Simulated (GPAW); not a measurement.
Two runs on Cs2AgBiBr6 (Fm-3m).

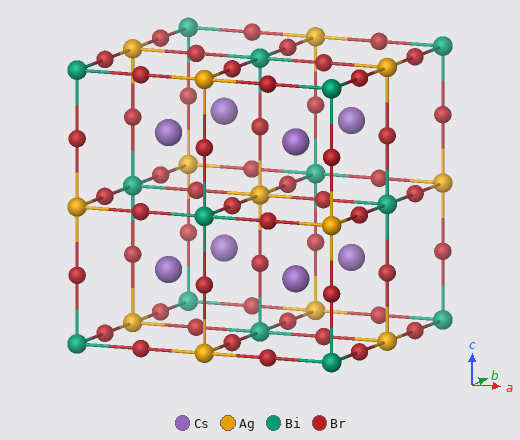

The structure (caesium purple, silver orange, bismuth teal, bromine red). Some periodic images of atoms are drawn too.

```xyz
10
Lattice="0.0000 5.6161 5.6161 5.6161 0.0000 5.6161 5.6161 5.6161 0.0000" Properties=species:S:1:pos:R:3 pbc="T T T"
Cs    2.8081    2.8081    2.8081
Cs    8.4242    8.4242    8.4242
Ag    5.6161    5.6161    5.6161
Bi    0.0000    0.0000    0.0000
Br    5.6161    2.8142    5.6161
Br    8.4180    5.6161    5.6161
Br    5.6161    8.4180    5.6161
Br    2.8142    5.6161    5.6161
Br    5.6161    5.6161    2.8142
Br    5.6161    5.6161    8.4180
```

The cell and positions come from the Crystallography Open Database and are kept as given unless a step says otherwise. Spin-orbit coupling is left out unless a run names it.

The first (GPAW, G0W0 on LDA, PAW, 2×2×2 mesh, 554 bands, screening to 78 eV, Godby-Needs plasmon pole) moved the gap on the mesh from 1.08 eV to 2.08 eV.

What gap does the second give (GPAW, one-shot HSE06 on LDA, PAW, 2×2×2 mesh, static)?

2.24 eV, that is +0.15 eV from the first. A hybrid holds a fixed share of exchange, and no screening is computed.

The 2×2×2 mesh is coarse for this cell, which bears on the long-range parts of exchange and screening.

Wall times in the study that this comes from, which may hold more runs than are used here (GPAW, Cs2AgBiBr6, 10 atoms, cutoff 450 eV), on shared hosts:

| run | level | k-mesh | bands | screening cutoff | frequencies | hardware | wall time |
| --- | --- | --- | --- | --- | --- | --- | --- |
| SCF | LDA | 4×4×4 | – | – | – | 8 MPI ranks of Arm Neoverse V1 | 38 s |
| states at fixed density | LDA | 2×2×2 | 1202 | – | – | 3 MPI ranks of Arm Neoverse V1 | 8.2 min |
| G0W0 | LDA | 2×2×2 | 554 | 78 eV | plasmon pole | 8 MPI ranks of Arm Neoverse V1 | 3.8 min |
| hybrid levels | HSE06 on LDA | 2×2×2 | – | – | – | 8 MPI ranks of Arm Neoverse V1 | 5.4 s |

Each time is that of one step. Some steps read the files of earlier runs, which need not all be listed here.

[Paths, hosts, dates, memory and timing lines, banners, echoed tables and standing remarks are left out of the program output.]

[Logs are printed without paths, hosts, clocks, repeated set-up lines and the standing remarks that a program may print on its own settings, such as how far it seeks lower states.]

[Runs of the session that timed out or met a known fault of the program may be left out.]

[Hosts, paths, dates, database ids (printed as entryN), source tags and the programs' standing remarks are cut or masked in the printed files.]
